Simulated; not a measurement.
**AlNaH (doublet): one geometry, many settings at angle Na2–Al1–H3 = 123.3°**

What do other methods and options give for AlNaH (doublet) at this geometry, and how long do they take?

Method: the settings change from run to run; program: unnamed code, Gaussian basis.

28 further runs of the same task are left out: 16 for a known fault of the program, 7 that didn't finish, 5 set aside as unsound or not needed. Runs told in other sessions of the task aren't counted.

### Step 1. The geometry

The geometry derives from a PBE0/def2-TZVP stationary point (not a proven minimum). One angle is set to the value named; bond lengths are kept.

3 atoms, charge 0, spin multiplicity 2.

Atoms are counted from 1 here; the program's logs count them from 0.

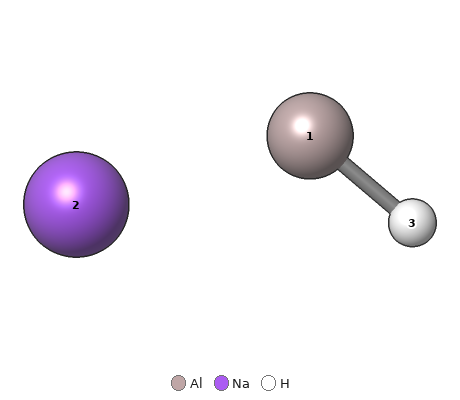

The geometry (aluminium light grey, sodium purple, hydrogen white); atoms are numbered from 1 in the order of the file.

Geometry (Å):

```xyz
3
AlHNa
Al    0.0000   -0.0974    1.3208
Na    0.0000    0.0607   -1.6507
H     0.0000    1.2241    2.2927
```

### Step 2. BCCD(T) on ROHF/cc-pVDZ

File in.yaml:

```yaml
crystal:
  periodic: [false, false, false]
  atoms:
    - {symbol: Al, position_ang: [0.000000, -0.097406, 1.320837]}
    - {symbol: Na, position_ang: [0.000000, 0.060650, -1.650695]}
    - {symbol: H, position_ang: [0.000000, 1.224099, 2.292676]}
basis:
  gaussian: {orbitals: cc-pVDZ, fitting: {mean_field: def2-universal-jkfit}}
magnetization: {spin_polarized: false, initial_magnetization: 1}
correlation: {method: bccd_t, electrons: valence}
scf: {omitted_lower_state_checks: [cluster_reference]}
output: {forces: true}
```

Command:

```sh
dft run in.yaml --threads 1 --pin off --events-out ev --progress --plain --max-ram 2393MiB
```

Standard output (excerpt; [...] marks lines left out):

```text
Functional definition: HF
  name "HF"
  cite "Fock, Z. Phys. 61, 126 (1930) doi:10.1007/BF01340294"
  parent pbe
[...]
258 factors; integrals over basis functions are off by at most 4.3e-1 eV
[...]
mean field -11001.77125584 eV, -404.3076363837 hartree, gradient 1.6e-6 eV, S^2 0.750000; 12 other end points of the search recorded, 0 dependent functions left out
6 core orbitals not correlated: weight in the atoms' cores, before any rotation towards them, 1.000 or more for the frozen orbitals, at most 0.000 for the correlated occupied ones
reference -11001.77125584 eV, -404.3076363837 hartree; 7, 6 occupied and 28, 29 virtual orbitals, 258 factors
second order -1.67261046 eV of doubles, -0.05186888 eV of singles
cycle   1  -2.13636118 eV  change   -4.1e-1 eV  update   6.7e-2
[...]
cycle  19  -2.31813078 eV  change   -5.5e-8 eV  update   9.9e-8
perturbative correction -0.05483108 eV, -0.0020150051 hartree
[...]
Total energy: -11004.14421770 eV, -404.3948411238 hartree
Atom 0 at     0.000000    -0.097406     1.320837 Å, force    -0.000000    -0.031685     0.101914 eV/Å
Atom 1 at     0.000000     0.060650    -1.650695 Å, force     0.000000     0.007028    -0.118405 eV/Å
Atom 2 at     0.000000     1.224099     2.292676 Å, force    -0.000000     0.024657     0.016491 eV/Å
Dipole moment:     0.000000    -0.171584    -1.050779 e Å
Checks for a lower state left out: cluster_reference
```

It took 4.6 s on 1 thread of Arm Neoverse V1, shared host.

From the report: correlation -2.3730 eV; largest double amplitude 0.05.

### Step 3. CASSCF(1,5)/6-31G

File in.yaml:

```yaml
crystal:
  periodic: [false, false, false]
  atoms:
    - {symbol: Al, position_ang: [0.000000, -0.097406, 1.320837]}
    - {symbol: Na, position_ang: [0.000000, 0.060650, -1.650695]}
    - {symbol: H, position_ang: [0.000000, 1.224099, 2.292676]}
basis:
  gaussian: {orbitals: 6-31G}
magnetization: {spin_polarized: false, initial_magnetization: 1}
correlation: {active_space: {window: {electrons: 1, orbitals: 5}}}
```

The command is unchanged.

Standard output:

```text
Functional definition: HF
  name "HF"
  cite "Fock, Z. Phys. 61, 126 (1930) doi:10.1007/BF01340294"
  parent pbe
  exchange = exact_x
  correlation = 0
302 factors; integrals over basis functions are off by at most 1.6e-4 eV
mean field evaluation 1: about -11000.4232 eV, gradient 5.1e0 eV
mean field evaluation 2: about -11000.4373 eV, gradient 5.1e0 eV
mean field evaluation 4: about -11000.7297 eV, gradient 4.2e-1 eV
mean field evaluation 8: about -11000.7442 eV, gradient 5.6e-2 eV
mean field evaluation 16: about -10999.1792 eV, gradient 5.0e0 eV
mean field evaluation 32: about -11000.4516 eV, gradient 6.9e-1 eV
mean field evaluation 64: about -11000.6942 eV, gradient 6.4e-1 eV
mean field -11000.74430202 eV, -404.2698965268 hartree, gradient 1.3e-6 eV, S^2 0.750000; 8 other end points of the search recorded, 0 dependent functions left out
reference -11000.74430202 eV, -404.2698965268 hartree; 13, 12 occupied and 15, 16 virtual orbitals, 302 factors
state -11000.74430202 eV, -404.2698965268 hartree
Total energy: -11000.74430202 eV, -404.2698965268 hartree
```

Run time: 0.57 s. Hardware: 1 thread of Arm Neoverse V1, shared host.

From the report: 5 determinants; active occupations 1.00, 0.00, 0.00, 0.00, 0.00. With so small a space the active step adds no correlation: the energy is the mean field's.

### Step 4. CCSD(T) on ROHF/cc-pVDZ

in.yaml: that of step 3 with these lines changed.

```diff
@@ -7,4 +7,5 @@
 basis:
-  gaussian: {orbitals: 6-31G}
+  gaussian: {orbitals: cc-pVDZ}
 magnetization: {spin_polarized: false, initial_magnetization: 1}
-correlation: {active_space: {window: {electrons: 1, orbitals: 5}}}
+correlation: {method: ccsd_t, electrons: outside_noble_gas}
+accuracy: high
```

The command is unchanged.

Standard output (excerpt; [...] marks lines left out):

```text
Functional definition: HF
  name "HF"
  cite "Fock, Z. Phys. 61, 126 (1930) doi:10.1007/BF01340294"
  parent pbe
[...]
837 factors; integrals over basis functions are off by at most 3.2e-9 eV
[...]
mean field -11001.77069244 eV, -404.3076156791 hartree, gradient 2.3e-8 eV, S^2 0.750000; 18 other end points of the search recorded, 0 dependent functions left out
[...]
determinant -11001.77069244 eV, -404.3076156791 hartree, with singles and doubles -11004.05183159 eV, -404.3914459969 hartree
determinant -11001.16309862 eV, -404.2852870180 hartree, with singles and doubles -11003.45934990 eV, -404.3696726962 hartree
determinant -11000.51561158 eV, -404.2614923081 hartree, with singles and doubles -11002.77426920 eV, -404.3444964448 hartree
determinant -10999.60552160 eV, -404.2280471185 hartree, with singles and doubles -11001.77867287 eV, -404.3079089544 hartree
determinant -10999.23896134 eV, -404.2145762774 hartree, with singles and doubles -11001.49032941 eV, -404.2973125278 hartree
determinant -10999.08360074 eV, -404.2088668805 hartree, with singles and doubles -11001.74117371 eV, -404.3065308858 hartree
determinant -10998.87082238 eV, -404.2010474201 hartree, with singles and doubles -11000.98265357 eV, -404.2786557849 hartree
determinant -10998.08812704 eV, -404.1722838970 hartree, with singles and doubles -11000.48479463 eV, -404.2603598063 hartree
10 core orbitals not correlated: weight in the atoms' cores, before any rotation towards them, 1.000 or more for the frozen orbitals, at most 0.000 for the correlated occupied ones
reference -11001.77069244 eV, -404.3076156791 hartree; 3, 2 occupied and 28, 29 virtual orbitals, 837 factors
second order -1.63942130 eV of doubles, -0.05168652 eV of singles
cycle   1  -2.28095978 eV  change    1.8e-4 eV  update   6.2e-4
[...]
cycle  22  -2.28085300 eV  change   4.3e-10 eV  update  6.1e-10
perturbative correction -0.05452448 eV, -0.0020037378 hartree
Total energy: -11004.10606992 eV, -404.3934392187 hartree
```

Run time: 6 s. Hardware: 1 thread of Arm Neoverse V1, shared host.

From the report: correlation -2.3354 eV; T1 0.028; largest double amplitude 0.05.

### Step 5. CCSDT(Q) on UHF/cc-pVDZ

in.yaml: that of step 4 with these lines changed.

```diff
@@ -8,4 +8,4 @@
   gaussian: {orbitals: cc-pVDZ}
-magnetization: {spin_polarized: false, initial_magnetization: 1}
-correlation: {method: ccsd_t, electrons: outside_noble_gas}
+magnetization: {spin_polarized: true, initial_magnetization: 1}
+correlation: {method: ccsdt_q, electrons: outside_noble_gas}
 accuracy: high
```

Same command.

Standard output (excerpt; [...] marks lines left out):

```text
Functional definition: HF
  name "HF"
  cite "Fock, Z. Phys. 61, 126 (1930) doi:10.1007/BF01340294"
  parent pbe
[...]
837 factors; integrals over basis functions are off by at most 3.2e-9 eV
[...]
mean field -11001.91798292 eV, -404.3130285044 hartree, gradient 2.4e-8 eV, S^2 0.828859; 18 other end points of the search recorded, 0 dependent functions left out
determinant -11001.91798292 eV, -404.3130285044 hartree, with singles and doubles -11004.05766605 eV, -404.3916604093 hartree
determinant -11001.27524549 eV, -404.2894083397 hartree, with singles and doubles -11003.44296837 eV, -404.3690706859 hartree
determinant -11000.63956794 eV, -404.2660476206 hartree, with singles and doubles -11002.79483495 eV, -404.3452522221 hartree
determinant -10999.67289855 eV, -404.2305231757 hartree, with singles and doubles -11001.67137716 eV, -404.3039659099 hartree
[...]
determinant -10999.47241915 eV, -404.2231556934 hartree, with singles and doubles -11001.50183727 eV, -404.2977354339 hartree
determinant -10999.28645233 eV, -404.2163215389 hartree, with singles and doubles -11001.41620848 eV, -404.2945886339 hartree
determinant -10999.27604265 eV, -404.2159389904 hartree, with singles and doubles -11001.78013067 eV, -404.3079625276 hartree
10 core orbitals not correlated: weight in the atoms' cores, before any rotation towards them, 1.000 or more for the frozen orbitals, at most 0.000 for the correlated occupied ones
reference -11001.91798292 eV, -404.3130285044 hartree; 3, 2 occupied and 28, 29 virtual orbitals, 837 factors
second order -1.50350663 eV of doubles, -0.00000000 eV of singles
cycle   1  -1.89106208 eV  change   -3.9e-1 eV  update   7.6e-2
[...]
cycle  35  -2.20776835 eV  change  -9.6e-11 eV  update  4.0e-10
perturbative correction -0.00157447 eV, -0.0000578607 hartree
Total energy: -11004.12732574 eV, -404.3942203555 hartree
```

Run time: 12 s. Hardware: 1 thread of Arm Neoverse V1, shared host.

From the report: ⟨S²⟩ of the determinant 0.829 (pure doublet: 0.75); correlation -2.2093 eV; T1 0.042; largest double amplitude 0.05.

### Step 6. BCCD on UHF/cc-pVDZ

in.yaml: that of step 5 with these lines changed.

```diff
@@ -9,3 +9,4 @@
 magnetization: {spin_polarized: true, initial_magnetization: 1}
-correlation: {method: ccsdt_q, electrons: outside_noble_gas}
-accuracy: high
+correlation: {method: bccd, electrons: all, diis_vectors: 4}
+scf: {lower_state_search: full}
+output: {forces: true}
```

The command is unchanged.

Standard output (excerpt; [...] marks lines left out):

```text
Functional definition: HF
  name "HF"
  cite "Fock, Z. Phys. 61, 126 (1930) doi:10.1007/BF01340294"
  parent pbe
[...]
391 factors; integrals over basis functions are off by at most 1.1e-3 eV
[...]
mean field -11001.91794092 eV, -404.3130269610 hartree, gradient 2.2e-6 eV, S^2 0.828858; 22 other end points of the search recorded, 0 dependent functions left out
determinant -11001.91794092 eV, -404.3130269610 hartree, with singles and doubles -11004.22043219 eV, -404.3976419545 hartree
determinant -11001.27519592 eV, -404.2894065180 hartree, with singles and doubles -11003.60072579 eV, -404.3748681642 hartree
determinant -11000.63951265 eV, -404.2660455887 hartree, with singles and doubles -11002.95438375 eV, -404.3511155323 hartree
determinant -10999.67283572 eV, -404.2305208665 hartree, with singles and doubles -11001.83319549 eV, -404.3099126238 hartree
[...]
determinant -10999.28638648 eV, -404.2163191190 hartree, with singles and doubles -11001.57329563 eV, -404.3003614804 hartree
determinant -10999.27599746 eV, -404.2159373297 hartree, with singles and doubles -11001.94469457 eV, -404.3140101394 hartree
reference -11001.91794092 eV, -404.3130269610 hartree; 13, 12 occupied and 28, 29 virtual orbitals, 391 factors
second order -1.67499212 eV of doubles, -0.00000000 eV of singles
cycle   1  -2.30410334 eV  change   -1.6e-3 eV  update   8.5e-3
[...]
cycle  22  -2.29769506 eV  change    3.2e-8 eV  update   1.9e-7
[...]
Total energy: -11004.21563598 eV, -404.3974656971 hartree
Atom 0 at     0.000000    -0.097406     1.320837 Å, force     0.000000    -0.015388     0.106220 eV/Å
Atom 1 at     0.000000     0.060650    -1.650695 Å, force     0.000000     0.006961    -0.109911 eV/Å
Atom 2 at     0.000000     1.224099     2.292676 Å, force    -0.000000     0.008427     0.003691 eV/Å
Dipole moment:     0.000000    -0.176134    -1.054233 e Å
```

Run time: 22 s. Hardware: 1 thread of Arm Neoverse V1, shared host.

From the report: ⟨S²⟩ of the determinant 0.829 (pure doublet: 0.75); correlation -2.2977 eV; largest double amplitude 0.05.

### Step 7. All runs side by side

Where basis and cores are those of an earlier FCI/cc-pVDZ run (-11004.1275 eV), and the records show the same count of frozen orbitals and kind of state, the miss against it is given; a blank cell means that this couldn't be shown.

```csv
level,correlated,functions,energy (eV),from FCI (meV),time
BCCD(T) on ROHF/cc-pVDZ,valence,41,-11004.1442,,4.6 s
"CASSCF(1,5)/6-31G",,28,-11000.7443,,0.57 s
CCSD(T) on ROHF/cc-pVDZ,outside noble gas,41,-11004.1061,21.4,6 s
CCSDT(Q) on UHF/cc-pVDZ,outside noble gas,41,-11004.1273,0.2,12 s
BCCD on UHF/cc-pVDZ,all,41,-11004.2156,,22 s
```

### Step 8. What came out

| quantity | value |
| --- | --- |
| runs | 5 |
| quickest | CASSCF(1,5)/6-31G, 0.57 s |
| slowest | BCCD on UHF/cc-pVDZ, 22 s |

**Reading.** Total energies in different bases, with other cores or another treatment of relativity can't be set against each other. BCCD on UHF/cc-pVDZ took 39 times as long as CASSCF(1,5)/6-31G; the jobs differ in more than the method. Among the correlated runs with a miss given, it spans +0 to +21 meV.
